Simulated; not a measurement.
# Cu: convergence and cost

This session on Cu sets out to sweep the mixing preconditioner, then test the SCF method.

Computed with an electronic-structure code (DFT PBEsol, scalar-relativistic, plane waves, PAW, unless a step's input says otherwise).

2 further runs of the same task are left out: 2 that didn't finish. Runs told in other sessions of the task aren't counted.

## (1) The system as given

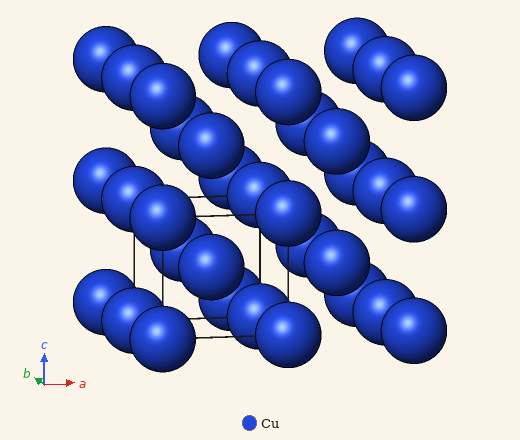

Start, viewed slightly off an axis; copper blue. 2×2×2 cells are drawn. Atoms on the faces are drawn again on the opposite ones. The cell drawn here is the conventional one.

Structure file:

```
CELL_PARAMETERS angstrom
-1.44279 1.44279 1.37608
1.44279 -1.44279 1.37608
1.44279 1.44279 -1.37608
ATOMIC_POSITIONS crystal
Cu 0.00000 0.00000 0.00000
```

Source of the structure: the Materials Project (structure only). It is taken as it stands there.

## (2) The base run, which the others are set against

input.yaml

```yaml
crystal:
  lattice:
    - [-1.44279332, 1.44279332, 1.37608145]
    - [1.44279332, -1.44279332, 1.37608145]
    - [1.44279332, 1.44279332, -1.37608145]
  atoms:
    - { symbol: Cu, position: [0.0, 0.0, 0.0] }
basis:
  ecutwfc: 420
kpoints:
  mp_grid: { grid: [20, 20, 20] }
hamiltonian:
  xc: pbesol
scf:
  occupations: { method: gaussian, width: 0.1 }
output:
  forces: true
  stress: true
  eigenvalues: true
  populations: true
```

Its results, from an earlier run: -6588.7320 eV/atom at zero smearing, pressure -1.42 GPa, largest force 0.000 eV/Å, no gap on the mesh, in 6 SCF cycles and 8.1 s.

## (3) Mixing preconditioner set to none

Changes to input.yaml since step 2:

```diff
@@ -15,2 +15,6 @@
   occupations: { method: gaussian, width: 0.1 }
+  mixing: { preconditioner: none }
+  max_iter: 120
+  lower_state_search: "off"
+  initial_density: { chi_scale: 0, normalization: atom }
 output:
@@ -19,2 +23 @@
   eigenvalues: true
-  populations: true
```

The run is started by

```sh
dft run input.yaml --threads 1 --pin off --max-ram 2560MiB --backend cpu --events-out ev --progress --plain --runs-dir out
```

What it wrote:

```text
Warning: RAYON_NUM_THREADS=1 ignored (pool sized by the plan → 1); use --threads N
Engine: dft, aarch64-unknown-linux-gnu
Pseudopotentials: kind: paw
Pseudopotential: Cu, paw, valence charge 19, recommended cutoff 420 eV (normal), Cu.paw
Functional definition: PBEsol
  exchange = pbesol_x
  correlation = pbesol_c
Crystal: 1 atoms, lattice volume = 11.458 Å³
Basis set: ecut = 420 eV, 225 PW (Γ), exchange–correlation on 36×36×36 points (8 copies of the dense FFT grid, shifted against one another)
Bands: 14, of which v1, the nominal top of the filled ones, is band 10 counted from 1 (9 counted from 0)
Symmetry: 16 space group operations
Space group: I4/mmm (ITA 139), of the structure as read, at distance tolerance 2.3e-5 Å
k-points: 641 of 8000
Non-local potential: Cu, projectors of the file, l = 0: 3, l = 1: 2, l = 2: 3, l = 3: 1
PAW form: soft (Blöchl's): semilocal exchange-correlation on the pseudo side does not see the compensation charge
PAW frozen core: Cu, regenerated for the run's functional, and the local potential with it (the file was generated under x = pbe(κ = 0.804, μ = 0.2195149727645171), c = pbe(β = 0.06672455060314922))
PAW one-centre angular grid: Cu, 590 points (default); XC on 64 Gauss nodes
Initial density: superposition of atomic densities (neutral atoms: chi_scale 0, normalization atom)
Initial wavefunctions: pseudopotential atomic-orbital guess
Functional: x = pbesol(κ = 0.804, μ = 0.12345679012345678), c = pbesol(β = 0.046)
SCF iter   1: F=—  HF=-6589.829619 eV  |F-HF|=—  |Δ(HF+E_count)|=         —  Δρ=2.86e-1  dr2=5.70e0  ethr=3.10e-3  ⟨swp⟩=5.3  Hψ=44108  notcnv=0
SCF iter   2: F=—  HF=-6590.565293 eV  |F-HF|=—  |Δ(HF+E_count)|=   7.36e-1  Δρ=2.95e-1  dr2=5.10e0  ethr=3.10e-3  ⟨swp⟩=3.1  Hψ=25746  notcnv=0  defer=247
SCF iter   3: F=—  HF=-6588.751584 eV  |F-HF|=—  |Δ(HF+E_count)|=    1.81e0  Δρ=1.25e-2  dr2=1.54e-2  ethr=3.10e-3  ⟨swp⟩=2.9  Hψ=23859  notcnv=0  defer=281
SCF iter   4: F=—  HF=-6588.734679 eV  |F-HF|=—  |Δ(HF+E_count)|=   1.69e-2  Δρ=9.77e-3  dr2=7.56e-3  ethr=8.11e-5  ⟨swp⟩=2.4  Hψ=19578  notcnv=0  defer=265
SCF iter   5: F=—  HF=-6588.733134 eV  |F-HF|=—  |Δ(HF+E_count)|=   1.54e-3  Δρ=2.66e-3  dr2=4.38e-4  ethr=3.98e-5  ⟨swp⟩=2.0  Hψ=12286  notcnv=0  defer=265
SCF iter   6: F=—  HF=-6588.733086 eV  |F-HF|=—  |Δ(HF+E_count)|=   4.81e-5  Δρ=5.91e-4  dr2=2.28e-5  ethr=2.30e-6  ⟨swp⟩=1.1  Hψ=8865  notcnv=0  defer=265
SCF iter   7: F=—  HF=-6588.733082 eV  |F-HF|=—  |Δ(HF+E_count)|=   4.55e-6  Δρ=3.89e-5  dr2=1.08e-7  ethr=1.20e-7  ⟨swp⟩=1.8  Hψ=11090  notcnv=0  defer=265
SCF iter   8: F=-6588.733082 eV  HF=-6588.733082 eV  |F-HF|=3.64e-10  |Δ(HF+E_count)|=   2.84e-9  Δρ=3.49e-6  dr2=8.67e-10  ethr=5.26e-10  ⟨swp⟩=5.7  Hψ=30949  notcnv=0
SCF 1 converged in 8 iterations: F = -6588.733082 eV  dr2 = 8.67e-10
SCF converged after 8 iterations
Free energy (F): -6588.733082 eV
Harris-Foulkes:  -6588.733082 eV  (|F-HF|=3.64e-10)
Internal energy: -6588.730894 eV  (E = F + TS)
E sigma→0 (E₀):  -6588.731988 eV
Entropy (-TS):   -0.002188 eV (-2.188 meV/atom)
Fermi energy:    17.251160 eV
--- Per-component energies (eV) ---
  E_band       = -350.323238
  E_kinetic    = 300.466479
  E_local      = -3993.438660  (includes V_loc(G=0)·N_el)
  E_nonlocal   = 391.317833
  E_hartree    = 1757.955035
  E_xc         = -89.264739
  E_vxc        = -115.707373  (∫ρ·V_xc dr)
  E_paw        = -1626.038648  (= ΣΔE_a)
  E_vpaw       = -448.869357  (= ΣTr[D̂ρ^β])
  E_aug_tail   = 0.000255  (compensation charges beyond the density's cutoff)
  E_ewald      = -3329.934651
  E_core_change = 0.206202  (= ΣΔE_core)
  E_smearing   = -0.002188  (= −TS)
  E_closure    = -0.000000  (closes the sum)
  Σ components = -6588.733082   (vs F -6588.733082, Δ=0.00e0)
--- Forces (eV/Å), atoms counted from 1 ---
  atom   1  Cu     0.00000000     0.00000000     0.00000000
  max |Σ_I F_I| component: 1.11e-31 eV/Å
--- Stress (GPa, compression-positive) ---
       -1.239728       0.000000       0.000000
        0.000000      -1.239728       0.000000
        0.000000       0.000000      -1.793312
  P = ⅓ Tr σ = -1.4243 GPa (-14.243 kbar)
--- Band table (eV; the first three rows and the last of 641) ---
  k-point 0: bands = ["-95.0904", "-52.5463", "-52.5408", "-52.5408", "7.5688", "13.9361", "14.1347", "14.1347", "15.0267", "15.2401", "42.0931", "42.0931", "43.3523", "45.8397"]
  k-point 1: bands = ["-95.0900", "-52.5474", "-52.5439", "-52.5407", "7.6644", "13.9379", "14.1179", "14.1725", "15.0072", "15.2382", "40.7616", "42.0514", "43.1006", "44.7932"]
  k-point 2: bands = ["-95.0888", "-52.5530", "-52.5503", "-52.5404", "7.9487", "13.9399", "14.0694", "14.2833", "14.9567", "15.2330", "38.2674", "41.6488", "42.5338", "43.8211"]
  k-point 640: bands = ["-95.0589", "-52.6401", "-52.6401", "-52.6338", "12.4157", "12.4621", "15.7198", "15.7198", "15.7712", "24.8865", "24.8865", "26.7266", "30.6035", "31.2201"]
```

It took 7.6 s on 1 thread of Arm Neoverse V1, shared host; peak memory 0.35 GiB.

Read-out: -6588.7320 eV/atom at zero smearing, pressure -1.42 GPa and no gap on the mesh.

## (4) Mixing preconditioner set to kerker

Changes to input.yaml since step 3:

```diff
@@ -15,3 +15,3 @@
   occupations: { method: gaussian, width: 0.1 }
-  mixing: { preconditioner: none }
+  mixing: { preconditioner: kerker }
   max_iter: 120
```

The run is started by

```sh
dft run input.yaml --threads 1 --pin off --max-ram 2560MiB --backend cpu --events-out ev --progress --plain --runs-dir out
```

What it wrote:

```text
Warning: RAYON_NUM_THREADS=1 ignored (pool sized by the plan → 1); use --threads N
[... 6 set-up lines as earlier in the session ...]
Crystal: 1 atoms, lattice volume = 11.458 Å³
Basis set: ecut = 420 eV, 225 PW (Γ), exchange–correlation on 36×36×36 points (8 copies of the dense FFT grid, shifted against one another)
Bands: 14, of which v1, the nominal top of the filled ones, is band 10 counted from 1 (9 counted from 0)
[... 2 set-up lines as earlier in the session ...]
k-points: 641 of 8000
[... 7 set-up lines as earlier in the session ...]
SCF iter   1: F=—  HF=-6589.829619 eV  |F-HF|=—  |Δ(HF+E_count)|=         —  Δρ=2.86e-1  dr2=5.70e0  ethr=3.10e-3  ⟨swp⟩=5.3  Hψ=44108  notcnv=0
SCF iter   2: F=—  HF=-6589.263642 eV  |F-HF|=—  |Δ(HF+E_count)|=   5.66e-1  Δρ=1.03e-1  dr2=3.82e-1  ethr=3.10e-3  ⟨swp⟩=2.9  Hψ=24371  notcnv=0  defer=247
SCF iter   3: F=—  HF=-6588.822251 eV  |F-HF|=—  |Δ(HF+E_count)|=   4.41e-1  Δρ=6.41e-2  dr2=3.70e-1  ethr=2.01e-3  ⟨swp⟩=2.7  Hψ=23172  notcnv=0  defer=272
SCF iter   4: F=—  HF=-6588.725681 eV  |F-HF|=—  |Δ(HF+E_count)|=   9.66e-2  Δρ=1.30e-2  dr2=1.47e-2  ethr=1.94e-3  ⟨swp⟩=2.0  Hψ=13477  notcnv=0  defer=272
SCF iter   5: F=—  HF=-6588.733069 eV  |F-HF|=—  |Δ(HF+E_count)|=   7.39e-3  Δρ=3.90e-3  dr2=1.59e-3  ethr=7.74e-5  ⟨swp⟩=2.0  Hψ=14796  notcnv=0  defer=267
SCF iter   6: F=—  HF=-6588.733108 eV  |F-HF|=—  |Δ(HF+E_count)|=   3.83e-5  Δρ=8.76e-4  dr2=7.45e-5  ethr=8.36e-6  ⟨swp⟩=2.1  Hψ=12577  notcnv=0  defer=266
SCF iter   7: F=—  HF=-6588.733082 eV  |F-HF|=—  |Δ(HF+E_count)|=   2.59e-5  Δρ=7.04e-5  dr2=4.00e-7  ethr=3.92e-7  ⟨swp⟩=1.3  Hψ=9873  notcnv=0  defer=266
SCF iter   8: F=-6588.733082 eV  HF=-6588.733082 eV  |F-HF|=4.42e-9  |Δ(HF+E_count)|=   3.77e-8  Δρ=1.22e-5  dr2=9.99e-9  ethr=5.26e-10  ⟨swp⟩=6.6  Hψ=42355  notcnv=0
SCF 1 converged in 8 iterations: F = -6588.733082 eV  dr2 = 9.99e-9
SCF converged after 8 iterations
Free energy (F): -6588.733082 eV
Harris-Foulkes:  -6588.733082 eV  (|F-HF|=4.42e-9)
Internal energy: -6588.730894 eV  (E = F + TS)
E sigma→0 (E₀):  -6588.731988 eV
Entropy (-TS):   -0.002188 eV (-2.188 meV/atom)
Fermi energy:    17.251128 eV
--- Per-component energies (eV) ---
  E_band       = -350.324187
  E_kinetic    = 300.466379
  E_local      = -3993.442059  (includes V_loc(G=0)·N_el)
  E_nonlocal   = 391.318178
  E_hartree    = 1757.957919
  E_xc         = -89.264624
  E_vxc        = -115.707221  (∫ρ·V_xc dr)
  E_paw        = -1626.038493  (= ΣΔE_a)
  E_vpaw       = -448.868226  (= ΣTr[D̂ρ^β])
  E_aug_tail   = 0.000255  (compensation charges beyond the density's cutoff)
  E_ewald      = -3329.934651
  E_core_change = 0.206202  (= ΣΔE_core)
  E_smearing   = -0.002188  (= −TS)
  E_closure    = -0.000000  (closes the sum)
  Σ components = -6588.733082   (vs F -6588.733082, Δ=0.00e0)
--- Forces (eV/Å), atoms counted from 1 ---
  atom   1  Cu     0.00000000     0.00000000    -0.00000000
  max |Σ_I F_I| component: 2.22e-31 eV/Å
--- Stress (GPa, compression-positive) ---
       -1.239648       0.000000       0.000000
        0.000000      -1.239648       0.000000
        0.000000      -0.000000      -1.793354
  P = ⅓ Tr σ = -1.4242 GPa (-14.242 kbar)
--- Band table (eV; the first three rows and the last of 641) ---
  k-point 0: bands = ["-95.0905", "-52.5464", "-52.5408", "-52.5408", "7.5688", "13.9360", "14.1347", "14.1347", "15.0266", "15.2400", "42.0931", "42.0931", "43.3523", "45.8397"]
  k-point 1: bands = ["-95.0901", "-52.5474", "-52.5440", "-52.5407", "7.6644", "13.9378", "14.1179", "14.1725", "15.0072", "15.2382", "40.7616", "42.0514", "43.1006", "44.7932"]
  k-point 2: bands = ["-95.0888", "-52.5531", "-52.5504", "-52.5405", "7.9487", "13.9398", "14.0694", "14.2833", "14.9567", "15.2330", "38.2674", "41.6488", "42.5338", "43.8211"]
  k-point 640: bands = ["-95.0590", "-52.6402", "-52.6402", "-52.6338", "12.4156", "12.4621", "15.7198", "15.7198", "15.7712", "24.8865", "24.8865", "26.7266", "30.6035", "31.2201"]
```

Wall time 7.8 s (1 thread of Arm Neoverse V1, shared host); peak memory 0.35 GiB.

This run gives -6588.7320 eV/atom at zero smearing, pressure -1.42 GPa and no gap on the mesh.

## (5) Mixing preconditioner set to ldos

Changes to input.yaml since step 4:

```diff
@@ -15,3 +15,3 @@
   occupations: { method: gaussian, width: 0.1 }
-  mixing: { preconditioner: kerker }
+  mixing: { preconditioner: ldos }
   max_iter: 120
```

The run is started by

```sh
dft run input.yaml --threads 1 --pin off --max-ram 2560MiB --backend cpu --events-out ev --progress --plain --runs-dir out
```

What it wrote:

```text
Warning: RAYON_NUM_THREADS=1 ignored (pool sized by the plan → 1); use --threads N
[... 6 set-up lines as earlier in the session ...]
Crystal: 1 atoms, lattice volume = 11.458 Å³
Basis set: ecut = 420 eV, 225 PW (Γ), exchange–correlation on 36×36×36 points (8 copies of the dense FFT grid, shifted against one another)
Bands: 14, of which v1, the nominal top of the filled ones, is band 10 counted from 1 (9 counted from 0)
[... 2 set-up lines as earlier in the session ...]
k-points: 641 of 8000
[... 7 set-up lines as earlier in the session ...]
SCF iter   1: F=—  HF=-6589.829619 eV  |F-HF|=—  |Δ(HF+E_count)|=         —  Δρ=2.86e-1  dr2=5.70e0  ethr=3.10e-3  ⟨swp⟩=5.3  Hψ=44108  notcnv=0
SCF iter   2: F=—  HF=-6598.889593 eV  |F-HF|=—  |Δ(HF+E_count)|=    9.06e0  Δρ=6.50e-1  dr2=2.53e1  ethr=3.10e-3  ⟨swp⟩=3.0  Hψ=28997  notcnv=0  defer=247  recentre
SCF iter   3: F=—  HF=-6588.775534 eV  |F-HF|=—  |Δ(HF+E_count)|=    1.01e1  Δρ=5.20e-2  dr2=1.87e-1  ethr=3.10e-3  ⟨swp⟩=3.3  Hψ=28101  notcnv=0  defer=291
SCF iter   4: F=—  HF=-6588.733621 eV  |F-HF|=—  |Δ(HF+E_count)|=   4.19e-2  Δρ=1.01e-2  dr2=5.88e-3  ethr=9.86e-4  ⟨swp⟩=2.1  Hψ=16755  notcnv=0  defer=260
SCF iter   5: F=—  HF=-6588.733301 eV  |F-HF|=—  |Δ(HF+E_count)|=   3.20e-4  Δρ=3.86e-3  dr2=1.06e-3  ethr=3.09e-5  ⟨swp⟩=2.0  Hψ=14083  notcnv=0  defer=260
SCF iter   6: F=—  HF=-6588.733109 eV  |F-HF|=—  |Δ(HF+E_count)|=   1.92e-4  Δρ=1.35e-3  dr2=1.28e-4  ethr=5.59e-6  ⟨swp⟩=1.0  Hψ=8775  notcnv=0  defer=260
SCF iter   7: F=—  HF=-6588.733083 eV  |F-HF|=—  |Δ(HF+E_count)|=   2.54e-5  Δρ=2.32e-4  dr2=3.84e-6  ethr=6.74e-7  ⟨swp⟩=1.2  Hψ=9370  notcnv=0  defer=260
SCF iter   8: F=—  HF=-6588.733082 eV  |F-HF|=—  |Δ(HF+E_count)|=   1.41e-6  Δρ=2.47e-5  dr2=4.54e-8  ethr=5.26e-10  ⟨swp⟩=5.1  Hψ=38144  notcnv=0
SCF iter   9: F=-6588.733082 eV  HF=-6588.733082 eV  |F-HF|=2.09e-9  |Δ(HF+E_count)|=   6.67e-9  Δρ=6.27e-6  dr2=2.67e-9  ethr=2.39e-10  ⟨swp⟩=2.0  Hψ=23969  notcnv=0
SCF 1 converged in 9 iterations: F = -6588.733082 eV  dr2 = 2.67e-9
SCF converged after 9 iterations
Free energy (F): -6588.733082 eV
Harris-Foulkes:  -6588.733082 eV  (|F-HF|=2.09e-9)
Internal energy: -6588.730894 eV  (E = F + TS)
E sigma→0 (E₀):  -6588.731988 eV
Entropy (-TS):   -0.002188 eV (-2.188 meV/atom)
Fermi energy:    17.251202 eV
--- Per-component energies (eV) ---
  E_band       = -350.321948
  E_kinetic    = 300.466576
  E_local      = -3993.433995  (includes V_loc(G=0)·N_el)
  E_nonlocal   = 391.317008
  E_hartree    = 1757.951085
  E_xc         = -89.264893
  E_vxc        = -115.707575  (∫ρ·V_xc dr)
  E_paw        = -1626.038481  (= ΣΔE_a)
  E_vpaw       = -448.870764  (= ΣTr[D̂ρ^β])
  E_aug_tail   = 0.000255  (compensation charges beyond the density's cutoff)
  E_ewald      = -3329.934651
  E_core_change = 0.206202  (= ΣΔE_core)
  E_smearing   = -0.002188  (= −TS)
  E_closure    = -0.000000  (closes the sum)
  Σ components = -6588.733082   (vs F -6588.733082, Δ=0.00e0)
--- Forces (eV/Å), atoms counted from 1 ---
  atom   1  Cu     0.00000000     0.00000000     0.00000000
  max |Σ_I F_I| component: 1.48e-31 eV/Å
--- Stress (GPa, compression-positive) ---
       -1.239855       0.000000       0.000000
        0.000000      -1.239855       0.000000
        0.000000       0.000000      -1.793412
  P = ⅓ Tr σ = -1.4244 GPa (-14.244 kbar)
--- Band table (eV; the first three rows and the last of 641) ---
  k-point 0: bands = ["-95.0903", "-52.5463", "-52.5407", "-52.5407", "7.5688", "13.9362", "14.1348", "14.1348", "15.0267", "15.2402", "42.0931", "42.0931", "43.3523", "45.8397"]
  k-point 1: bands = ["-95.0899", "-52.5473", "-52.5438", "-52.5406", "7.6644", "13.9379", "14.1180", "14.1726", "15.0073", "15.2383", "40.7616", "42.0513", "43.1006", "44.7932"]
  k-point 2: bands = ["-95.0887", "-52.5529", "-52.5502", "-52.5403", "7.9487", "13.9400", "14.0695", "14.2834", "14.9568", "15.2331", "38.2674", "41.6488", "42.5338", "43.8212"]
  k-point 640: bands = ["-95.0588", "-52.6401", "-52.6401", "-52.6337", "12.4157", "12.4622", "15.7199", "15.7199", "15.7713", "24.8865", "24.8865", "26.7266", "30.6035", "31.2201"]
```

Wall time 8.9 s (1 thread of Arm Neoverse V1, shared host); peak memory 0.35 GiB.

Read-out: -6588.7320 eV/atom at zero smearing, pressure -1.42 GPa and no gap on the mesh.

## (6) Mixing preconditioner set to resta

Changes to input.yaml since step 5:

```diff
@@ -15,3 +15,3 @@
   occupations: { method: gaussian, width: 0.1 }
-  mixing: { preconditioner: ldos }
+  mixing: { preconditioner: resta, eps_inf: 10 }
   max_iter: 120
```

The run is started by

```sh
dft run input.yaml --threads 1 --pin off --max-ram 2560MiB --backend cpu --events-out ev --progress --plain --runs-dir out
```

What it wrote:

```text
Warning: RAYON_NUM_THREADS=1 ignored (pool sized by the plan → 1); use --threads N
[... 6 set-up lines as earlier in the session ...]
Crystal: 1 atoms, lattice volume = 11.458 Å³
Basis set: ecut = 420 eV, 225 PW (Γ), exchange–correlation on 36×36×36 points (8 copies of the dense FFT grid, shifted against one another)
Bands: 14, of which v1, the nominal top of the filled ones, is band 10 counted from 1 (9 counted from 0)
[... 2 set-up lines as earlier in the session ...]
k-points: 641 of 8000
[... 7 set-up lines as earlier in the session ...]
SCF iter   1: F=—  HF=-6589.829619 eV  |F-HF|=—  |Δ(HF+E_count)|=         —  Δρ=2.86e-1  dr2=5.70e0  ethr=3.10e-3  ⟨swp⟩=5.3  Hψ=44108  notcnv=0
SCF iter   2: F=—  HF=-6589.325612 eV  |F-HF|=—  |Δ(HF+E_count)|=   5.04e-1  Δρ=1.23e-1  dr2=6.15e-1  ethr=3.10e-3  ⟨swp⟩=2.9  Hψ=24516  notcnv=0  defer=247
SCF iter   3: F=—  HF=-6588.810595 eV  |F-HF|=—  |Δ(HF+E_count)|=   5.15e-1  Δρ=5.84e-2  dr2=3.07e-1  ethr=3.10e-3  ⟨swp⟩=3.4  Hψ=22698  notcnv=0  defer=273
SCF iter   4: F=—  HF=-6588.726535 eV  |F-HF|=—  |Δ(HF+E_count)|=   8.41e-2  Δρ=1.06e-2  dr2=8.13e-3  ethr=1.61e-3  ⟨swp⟩=2.0  Hψ=13633  notcnv=0  defer=273
SCF iter   5: F=—  HF=-6588.732951 eV  |F-HF|=—  |Δ(HF+E_count)|=   6.42e-3  Δρ=2.28e-3  dr2=4.73e-4  ethr=4.28e-5  ⟨swp⟩=2.1  Hψ=14394  notcnv=0  defer=269
SCF iter   6: F=—  HF=-6588.733092 eV  |F-HF|=—  |Δ(HF+E_count)|=   1.41e-4  Δρ=5.93e-4  dr2=3.33e-5  ethr=2.49e-6  ⟨swp⟩=2.0  Hψ=12326  notcnv=0  defer=269
SCF iter   7: F=—  HF=-6588.733082 eV  |F-HF|=—  |Δ(HF+E_count)|=   9.93e-6  Δρ=5.70e-5  dr2=2.52e-7  ethr=1.75e-7  ⟨swp⟩=1.0  Hψ=8847  notcnv=0  defer=269
SCF iter   8: F=-6588.733082 eV  HF=-6588.733082 eV  |F-HF|=1.94e-9  |Δ(HF+E_count)|=   3.45e-8  Δρ=7.85e-6  dr2=3.98e-9  ethr=5.26e-10  ⟨swp⟩=6.4  Hψ=38501  notcnv=0
SCF 1 converged in 8 iterations: F = -6588.733082 eV  dr2 = 3.98e-9
SCF converged after 8 iterations
Free energy (F): -6588.733082 eV
Harris-Foulkes:  -6588.733082 eV  (|F-HF|=1.94e-9)
Internal energy: -6588.730894 eV  (E = F + TS)
E sigma→0 (E₀):  -6588.731988 eV
Entropy (-TS):   -0.002188 eV (-2.188 meV/atom)
Fermi energy:    17.251143 eV
--- Per-component energies (eV) ---
  E_band       = -350.323740
  E_kinetic    = 300.466426
  E_local      = -3993.440484  (includes V_loc(G=0)·N_el)
  E_nonlocal   = 391.318035
  E_hartree    = 1757.956583
  E_xc         = -89.264677
  E_vxc        = -115.707291  (∫ρ·V_xc dr)
  E_paw        = -1626.038583  (= ΣΔE_a)
  E_vpaw       = -448.868907  (= ΣTr[D̂ρ^β])
  E_aug_tail   = 0.000255  (compensation charges beyond the density's cutoff)
  E_ewald      = -3329.934651
  E_core_change = 0.206202  (= ΣΔE_core)
  E_smearing   = -0.002188  (= −TS)
  E_closure    = -0.000000  (closes the sum)
  Σ components = -6588.733082   (vs F -6588.733082, Δ=0.00e0)
--- Forces (eV/Å), atoms counted from 1 ---
  atom   1  Cu     0.00000000    -0.00000000     0.00000000
  max |Σ_I F_I| component: 2.10e-31 eV/Å
--- Stress (GPa, compression-positive) ---
       -1.239687       0.000000       0.000000
        0.000000      -1.239687      -0.000000
        0.000000       0.000000      -1.793330
  P = ⅓ Tr σ = -1.4242 GPa (-14.242 kbar)
--- Band table (eV; the first three rows and the last of 641) ---
  k-point 0: bands = ["-95.0905", "-52.5463", "-52.5408", "-52.5408", "7.5688", "13.9361", "14.1347", "14.1347", "15.0266", "15.2401", "42.0931", "42.0931", "43.3523", "45.8397"]
  k-point 1: bands = ["-95.0900", "-52.5474", "-52.5439", "-52.5407", "7.6644", "13.9378", "14.1179", "14.1725", "15.0072", "15.2382", "40.7616", "42.0514", "43.1006", "44.7932"]
  k-point 2: bands = ["-95.0888", "-52.5530", "-52.5503", "-52.5404", "7.9487", "13.9399", "14.0694", "14.2833", "14.9567", "15.2330", "38.2674", "41.6488", "42.5338", "43.8211"]
  k-point 640: bands = ["-95.0589", "-52.6402", "-52.6402", "-52.6338", "12.4156", "12.4621", "15.7198", "15.7198", "15.7712", "24.8865", "24.8865", "26.7266", "30.6035", "31.2201"]
```

It took 7.7 s on 1 thread of Arm Neoverse V1, shared host; peak memory 0.35 GiB.

Result: -6588.7320 eV/atom at zero smearing, pressure -1.42 GPa and no gap on the mesh.

## (7) What the mixing preconditioner changes

All start from plain superposed atomic densities.

| mixing preconditioner | converged | SCF cycles | energy above the lowest (meV/atom) | CPU time |
| --- | --- | --- | --- | --- |
| none | yes | 8 | 0.00 | 7.6 s |
| kerker | yes | 8 | 0.00 | 7.8 s |
| ldos | yes | 9 | 0.00 | 8.9 s |
| resta | yes | 8 | 0.00 | 7.7 s |

The times were taken beside other jobs on the same host; read them as orders of magnitude.

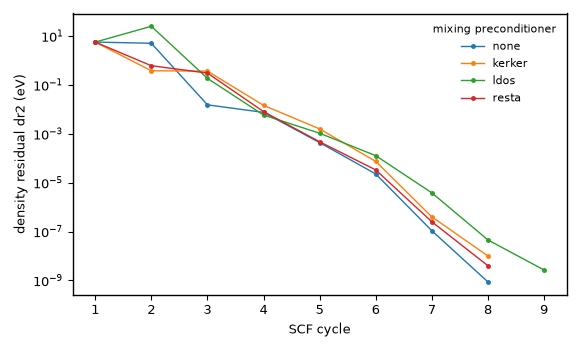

Density residual by cycle (the first 60 at most).

(Part 1 of 2 ends here.)
